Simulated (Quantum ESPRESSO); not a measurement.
# Atoms in RbMnF₃

RbMnF₃ in the cubic space group Pm3̄m, a = 4.156 Å. The picture shows the structure after relaxing cell and atoms with LDA+U in Quantum ESPRESSO.

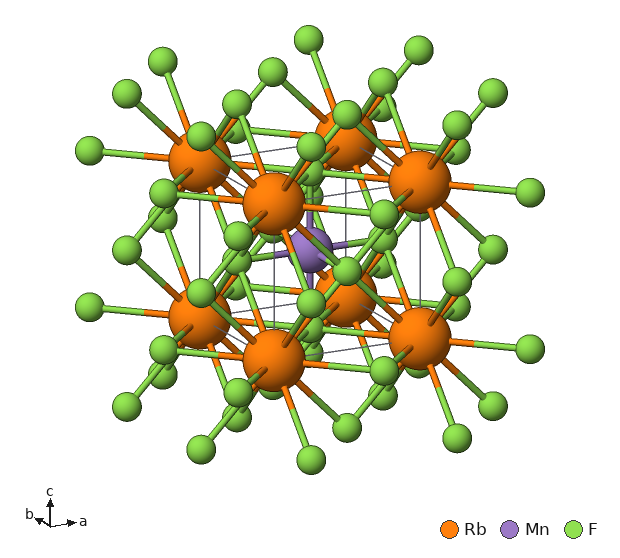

Thin lines mark the conventional cell. Atoms beyond the cell are drawn where they complete the neighbours of those inside.

Each Rb has twelve F neighbours, 2.94 Å away, at the corners of a regular cuboctahedron. Around each Mn lie six F, at the corners of a regular octahedron, 2.08 Å away. The RbF₁₂ cuboctahedra share faces and corners with one another. The MnF₆ octahedra share corners with one another. Each F is bound to two Mn and four Rb. Taken together, the bonds run through the whole crystal in three dimensions.

With 1 formula unit in a cell of 71.8 Å³ the density is 4.57 g/cm³.

Run time: 5.5 min on 4 MPI ranks of Arm Neoverse V1, shared host (Quantum ESPRESSO's pw.x, cell relaxation, LDA+U, spin-polarised, RbMnF3, 10 atoms, k-mesh 4×4×4, cutoff 612.3 eV).

[This study's Quantum ESPRESSO runs used version 7.5.]
